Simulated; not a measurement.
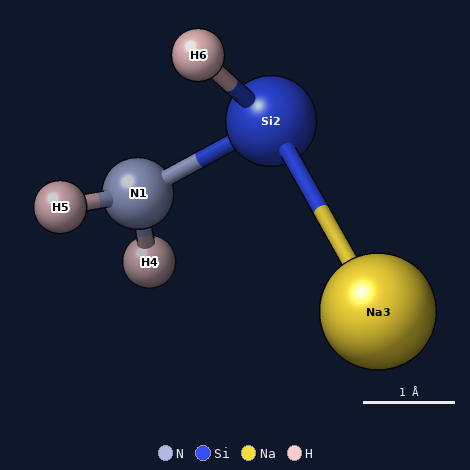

*The input geometry (ball-and-stick view, seen at a tilt; atoms are numbered from 1 in the order of the input). Sticks mark near contacts.*

**Geometry relaxation of NaSiNH3 (charge −1)**

The run: geometry relaxation of NaSiNH3, charge −1. Method and program: RKS PBE0-D4/def2-TZVPD.

Figures and captions count atoms from 1; the log counts them from 0 in places.

Input:
```yaml
crystal:
  periodic: [false, false, false]
  atoms:
    - {symbol: N, position_ang: [-0.266131, -0.116122, -1.075256]}
    - {symbol: Si, position_ang: [0.654945, -0.873696, 0.287166]}
    - {symbol: Na, position_ang: [-0.456512, 0.585075, 3.071702]}
    - {symbol: H, position_ang: [-1.226323, -0.418025, -1.246301]}
    - {symbol: H, position_ang: [-0.148573, 0.862682, -1.341783]}
    - {symbol: H, position_ang: [1.801626, 0.184462, 0.233341]}
basis:
  gaussian: {orbitals: def2-TZVPD}
total_charge: -1
hamiltonian: {xc: pbe0, dispersion: d4}
relax: {f_tol: 0.005, max_steps: 200}
```

Run on 2 threads of Intel Xeon @ 2.50GHz, 11 GiB of memory available, shared host.

Command:
```bash
dft run in.yaml --threads 2 --pin off --events-out ev --progress --plain --max-ram 4352MiB
```

What the program printed:
```
Functional definition: PBE0
  name "PBE0"
  cite "Adamo & Barone, J. Chem. Phys. 110, 6158 (1999) doi:10.1063/1.478522"
  cite "Perdew, Burke & Ernzerhof, Phys. Rev. Lett. 77, 3865 (1996) doi:10.1103/PhysRevLett.77.3865"
  parent pbe
  parameter a = 0.25
  parameter kappa = 0.804
  parameter beta = 0.06672455060314922
  exchange = (1 - a)*pbe_x(kappa = kappa, mu = beta*pi^2/3) + a*exact_x
  correlation = pbe_c(beta = beta)
958 factors; their error is unknown
mean field evaluation 1: about -13824.4208 eV, gradient 1.7e1 eV
mean field evaluation 2: about -13822.1433 eV, gradient 2.4e1 eV
mean field evaluation 4: about -13825.5955 eV, gradient 3.2e0 eV
mean field evaluation 8: about -13825.6401 eV, gradient 6.1e-2 eV
mean field evaluation 16: about -13825.6729 eV, gradient 1.2e-4 eV
mean field -13825.67294081 eV, -508.0841091970 hartree, gradient 7.2e-5 eV, S^2 0.000000; 0 other end points of the search recorded, 0 dependent functions left out
the calculation of the forces begins
reference -13825.67299996 eV, -508.0841113707 hartree; 18, 18 occupied and 124, 124 virtual orbitals, 958 factors
relax step   1: F+E_penalty+E_count = -13825.83959824 eV  Δ(F+E_penalty+E_count) = +0.000e0 eV  max|allowed force component| = 6.547e-1 eV/Å  Δτ_max = 0.0000 Å  (30 SCF iters, accepted)
these checks for a lower state are left out or cut short: starts, cluster_reference, orbital_swaps, neighbouring_geometries, increment
958 factors; their error is unknown
mean field -13825.69709475 eV, -508.0849968378 hartree, gradient 8.3e-6 eV, S^2 0.000000; 0 other end points of the search recorded, 0 dependent functions left out
the calculation of the forces begins
reference -13825.69715302 eV, -508.0849989795 hartree; 18, 18 occupied and 124, 124 virtual orbitals, 958 factors
relax step   2: F+E_penalty+E_count = -13825.86416574 eV  Δ(F+E_penalty+E_count) = -2.457e-2 eV  max|allowed force component| = 3.576e-1 eV/Å  Δτ_max = 0.0240 Å  (36 SCF iters, accepted)
these checks for a lower state are left out or cut short: starts, cluster_reference, orbital_swaps, neighbouring_geometries, increment
958 factors; their error is unknown
mean field evaluation 32: about -13825.7023 eV, gradient 2.6e-5 eV
mean field -13825.70233386 eV, -508.0851893719 hartree, gradient 2.6e-5 eV, S^2 0.000000; 0 other end points of the search recorded, 0 dependent functions left out
the calculation of the forces begins
reference -13825.70239173 eV, -508.0851914985 hartree; 18, 18 occupied and 124, 124 virtual orbitals, 958 factors
relax step   3: F+E_penalty+E_count = -13825.87055757 eV  Δ(F+E_penalty+E_count) = -6.392e-3 eV  max|allowed force component| = 4.686e-2 eV/Å  Δτ_max = 0.0186 Å  (35 SCF iters, accepted)
these checks for a lower state are left out or cut short: starts, cluster_reference, orbital_swaps, neighbouring_geometries, increment
958 factors; their error is unknown
mean field -13825.70212650 eV, -508.0851817515 hartree, gradient 2.0e-5 eV, S^2 0.000000; 0 other end points of the search recorded, 0 dependent functions left out
the calculation of the forces begins
reference -13825.70218446 eV, -508.0851838812 hartree; 18, 18 occupied and 124, 124 virtual orbitals, 958 factors
relax step   4: F+E_penalty+E_count = -13825.87098267 eV  Δ(F+E_penalty+E_count) = -4.251e-4 eV  max|allowed force component| = 2.696e-2 eV/Å  Δτ_max = 0.0083 Å  (34 SCF iters, accepted)
these checks for a lower state are left out or cut short: starts, cluster_reference, orbital_swaps, neighbouring_geometries, increment
958 factors; their error is unknown
mean field -13825.70191314 eV, -508.0851739104 hartree, gradient 1.9e-5 eV, S^2 0.000000; 0 other end points of the search recorded, 0 dependent functions left out
the calculation of the forces begins
reference -13825.70197140 eV, -508.0851760517 hartree; 18, 18 occupied and 124, 124 virtual orbitals, 958 factors
relax step   5: F+E_penalty+E_count = -13825.87105221 eV  Δ(F+E_penalty+E_count) = -6.953e-5 eV  max|allowed force component| = 2.863e-2 eV/Å  Δτ_max = 0.0147 Å  (33 SCF iters, accepted)
these checks for a lower state are left out or cut short: starts, cluster_reference, orbital_swaps, neighbouring_geometries, increment
958 factors; their error is unknown
mean field -13825.70196070 eV, -508.0851756582 hartree, gradient 2.0e-5 eV, S^2 0.000000; 0 other end points of the search recorded, 0 dependent functions left out
the calculation of the forces begins
reference -13825.70201891 eV, -508.0851777975 hartree; 18, 18 occupied and 124, 124 virtual orbitals, 958 factors
relax step   6: F+E_penalty+E_count = -13825.87131335 eV  Δ(F+E_penalty+E_count) = -2.611e-4 eV  max|allowed force component| = 1.113e-2 eV/Å  Δτ_max = 0.0101 Å  (34 SCF iters, accepted)
these checks for a lower state are left out or cut short: starts, cluster_reference, orbital_swaps, neighbouring_geometries, increment
958 factors; their error is unknown
mean field -13825.70190788 eV, -508.0851737171 hartree, gradient 1.9e-5 eV, S^2 0.000000; 0 other end points of the search recorded, 0 dependent functions left out
the calculation of the forces begins
reference -13825.70196623 eV, -508.0851758614 hartree; 18, 18 occupied and 124, 124 virtual orbitals, 958 factors
relax step   7: F+E_penalty+E_count = -13825.87137526 eV  Δ(F+E_penalty+E_count) = -6.191e-5 eV  max|allowed force component| = 6.033e-3 eV/Å  Δτ_max = 0.0083 Å  (34 SCF iters, accepted)
these checks for a lower state are left out or cut short: starts, cluster_reference, orbital_swaps, neighbouring_geometries, increment
958 factors; their error is unknown
mean field evaluation 64: about -13825.7019 eV, gradient 2.3e-1 eV
mean field -13825.70196289 eV, -508.0851757387 hartree, gradient 2.0e-5 eV, S^2 0.000000; 0 other end points of the search recorded, 0 dependent functions left out
the calculation of the forces begins
reference -13825.70202127 eV, -508.0851778843 hartree; 18, 18 occupied and 124, 124 virtual orbitals, 958 factors
relax step   8: F+E_penalty+E_count = -13825.87138235 eV  Δ(F+E_penalty+E_count) = -7.087e-6 eV  max|allowed force component| = 3.526e-3 eV/Å  Δτ_max = 0.0027 Å  (36 SCF iters, accepted)
```

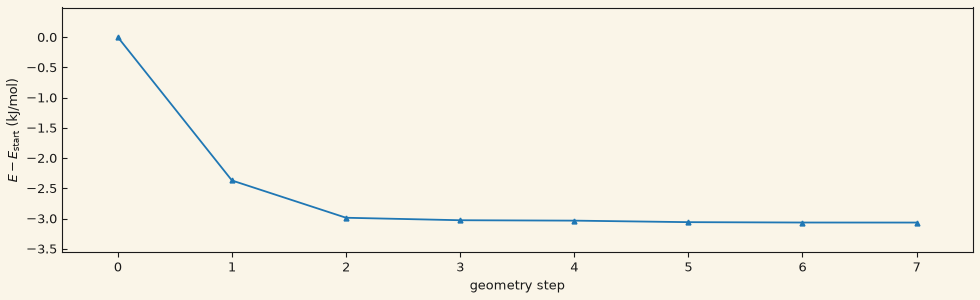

*Progress of the relaxation, step by step (the first geometry is step 0 here and step 1 in the log).*

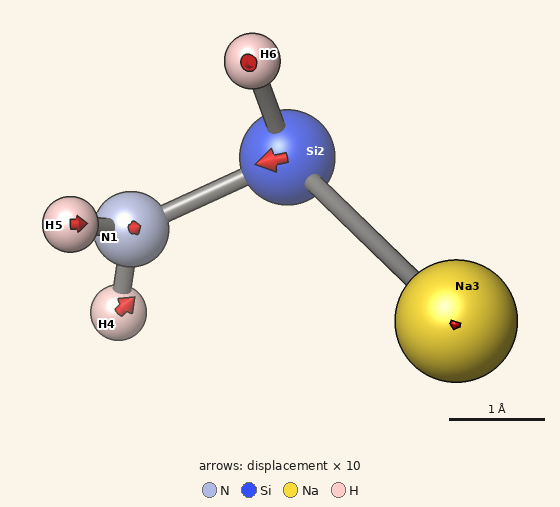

*The starting structure with the displacements as red arrows, magnified 10 times (ball-and-stick view, seen at a tilt). The two geometries are laid on each other by the best rigid fit.*

Over 7 geometry steps the energy falls by 3.07 kJ/mol. The largest force component goes from 0.65 to 0.0035 eV/Å. The atom that moves furthest after the best rigid fit is Si2 (0.036 Å). By element the largest moves are Si 0.036 Å, H 0.026 Å, N 0.014 Å, Na 0.010 Å. Distances before and after: N1–Si2 1.811 → 1.764 Å, Si2–H6 1.561 → 1.541 Å, Si2–Na3 3.334 → 3.349 Å, N1–H4 1.021 → 1.008 Å. (Atoms are counted from 1 in the order of the input.)

```
958 factors; their error is unknown
mean field -13825.70196289 eV, -508.0851757387 hartree, gradient 5.9e-5 eV, S^2 0.000000; 1 other end points of the search recorded, 0 dependent functions left out
the calculation of the forces begins
reference -13825.70202127 eV, -508.0851778843 hartree; 18, 18 occupied and 124, 124 virtual orbitals, 958 factors
Total energy: -13825.87144073 eV, -508.0914039347 hartree
Atom 0 at    -0.260085    -0.114644    -1.063122 Å, force     0.003454    -0.001752     0.003526 eV/Å
Atom 1 at     0.644531    -0.853180     0.258975 Å, force    -0.000756     0.000593    -0.001213 eV/Å
Atom 2 at    -0.466514     0.587699     3.070538 Å, force     0.000168    -0.000093    -0.000461 eV/Å
Atom 3 at    -1.205987    -0.419744    -1.229601 Å, force    -0.002363    -0.000055    -0.001162 eV/Å
Atom 4 at    -0.145949     0.851335    -1.326470 Å, force    -0.000169     0.001110    -0.000528 eV/Å
Atom 5 at     1.793035     0.172911     0.218549 Å, force    -0.000334     0.000197    -0.000162 eV/Å
Dipole moment:     0.001154    -0.238238    -1.448496 e Å
```

Trajectory as extended XYZ (Å, eV, eV/Å), 8 frames, from step=1 to step=8:
```
6
Properties=species:S:1:pos:R:3:forces:R:3 step=1 energy=-13825.83960
N    -0.2661   -0.1161   -1.0753   -0.0337  -0.0102   0.2879
Si    0.6549   -0.8737    0.2872   -0.2477   0.5888  -0.6547
Na   -0.4565    0.5851    3.0717   -0.0018   0.0008   0.0046
H    -1.2263   -0.4180   -1.2463    0.5251   0.1672   0.1315
H    -0.1486    0.8627   -1.3418   -0.0649  -0.5503   0.2031
H     1.8016    0.1845    0.2333   -0.1771  -0.1963   0.0277
6
Properties=species:S:1:pos:R:3:forces:R:3 step=2 energy=-13825.86417
N    -0.2570   -0.1217   -1.0835    0.0875  -0.0609   0.2640
Si    0.6510   -0.8608    0.2715   -0.1796   0.2403  -0.3576
Na   -0.4630    0.5884    3.0617   -0.0043   0.0041   0.0054
H    -1.2144   -0.4135   -1.2292    0.1369   0.0095   0.0377
H    -0.1555    0.8567   -1.3196    0.0127  -0.1406   0.0490
H     1.7979    0.1753    0.2280   -0.0533  -0.0523   0.0014
6
Properties=species:S:1:pos:R:3:forces:R:3 step=3 energy=-13825.87056
N    -0.2523   -0.1212   -1.0744   -0.0230   0.0117   0.0469
Si    0.6470   -0.8578    0.2574   -0.0001   0.0037  -0.0414
Na   -0.4696    0.5918    3.0507   -0.0053   0.0053   0.0110
H    -1.2055   -0.4162   -1.2193    0.0008  -0.0121  -0.0127
H    -0.1522    0.8561   -1.3013    0.0111  -0.0080  -0.0164
H     1.7915    0.1717    0.2158    0.0165  -0.0006   0.0127
6
Properties=species:S:1:pos:R:3:forces:R:3 step=4 energy=-13825.87098
N    -0.2566   -0.1194   -1.0704    0.0044   0.0252   0.0270
Si    0.6495   -0.8557    0.2545   -0.0058  -0.0255  -0.0016
Na   -0.4716    0.5902    3.0519   -0.0027   0.0031   0.0079
H    -1.2087   -0.4161   -1.2173    0.0064  -0.0062  -0.0077
H    -0.1506    0.8543   -1.3093   -0.0024  -0.0046  -0.0149
H     1.7970    0.1711    0.2194    0.0001   0.0080  -0.0106
6
Properties=species:S:1:pos:R:3:forces:R:3 step=5 energy=-13825.87105
N    -0.2574   -0.1110   -1.0632   -0.0286  -0.0010  -0.0084
Si    0.6461   -0.8542    0.2570    0.0209   0.0025  -0.0003
Na   -0.4708    0.5909    3.0600   -0.0005   0.0017   0.0053
H    -1.2019   -0.4239   -1.2247   -0.0057  -0.0003  -0.0063
H    -0.1596    0.8588   -1.3200    0.0271  -0.0063   0.0111
H     1.8026    0.1638    0.2199   -0.0132   0.0034  -0.0015
6
Properties=species:S:1:pos:R:3:forces:R:3 step=6 energy=-13825.87131
N    -0.2588   -0.1143   -1.0638   -0.0111   0.0046   0.0008
Si    0.6476   -0.8551    0.2561    0.0074  -0.0017   0.0037
Na   -0.4706    0.5891    3.0605   -0.0003   0.0008   0.0037
H    -1.2063   -0.4196   -1.2223    0.0061   0.0048  -0.0066
H    -0.1505    0.8544   -1.3207    0.0030  -0.0089   0.0026
H     1.7976    0.1699    0.2190   -0.0050   0.0006  -0.0043
6
Properties=species:S:1:pos:R:3:forces:R:3 step=7 energy=-13825.87138
N    -0.2602   -0.1148   -1.0620   -0.0014   0.0060  -0.0046
Si    0.6458   -0.8539    0.2586    0.0005  -0.0015   0.0014
Na   -0.4679    0.5883    3.0683    0.0005  -0.0002   0.0003
H    -1.2062   -0.4193   -1.2295   -0.0001  -0.0053   0.0038
H    -0.1467    0.8516   -1.3239    0.0035   0.0016  -0.0012
H     1.7943    0.1724    0.2173   -0.0029  -0.0006   0.0003
6
Properties=species:S:1:pos:R:3:forces:R:3 step=8 energy=-13825.87138
N    -0.2601   -0.1146   -1.0631    0.0035  -0.0018   0.0035
Si    0.6445   -0.8532    0.2590   -0.0008   0.0006  -0.0012
Na   -0.4665    0.5877    3.0705    0.0002  -0.0001  -0.0005
H    -1.2060   -0.4197   -1.2296   -0.0024  -0.0001  -0.0012
H    -0.1459    0.8513   -1.3265   -0.0002   0.0011  -0.0005
H     1.7930    0.1729    0.2185   -0.0003   0.0002  -0.0002
```

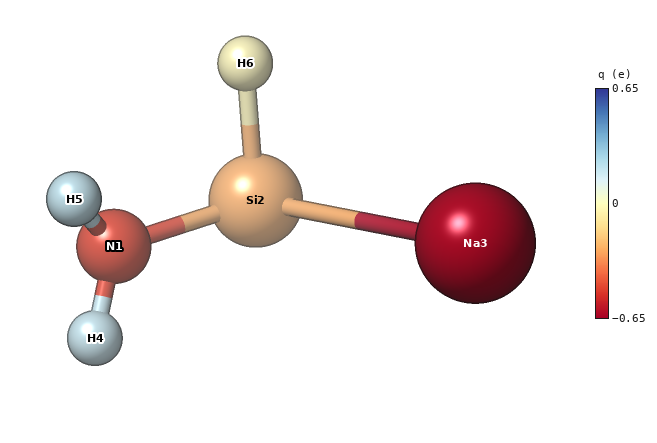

*Mulliken charges, as the colour of each atom (ball-and-stick view, seen at a tilt; atoms are numbered from 1 in the order of the input).*

By element: N −0.48, Si −0.27, Na −0.62 and H −0.03 to +0.21 e.

Key numbers:

| quantity | value |
| --- | --- |
| outcome | converged |
| total energy | −13825.8714 eV |
| mean-field energy | −13825.7020 eV |
| dispersion energy | −0.1694 eV |
| SCF solution under orbital rotations | stable |
| largest force (length of the vector) at the end | 0.005 eV/Å |
| wall time | 29 s (CPU time 56 s) |
| peak memory | 0.31 GiB |
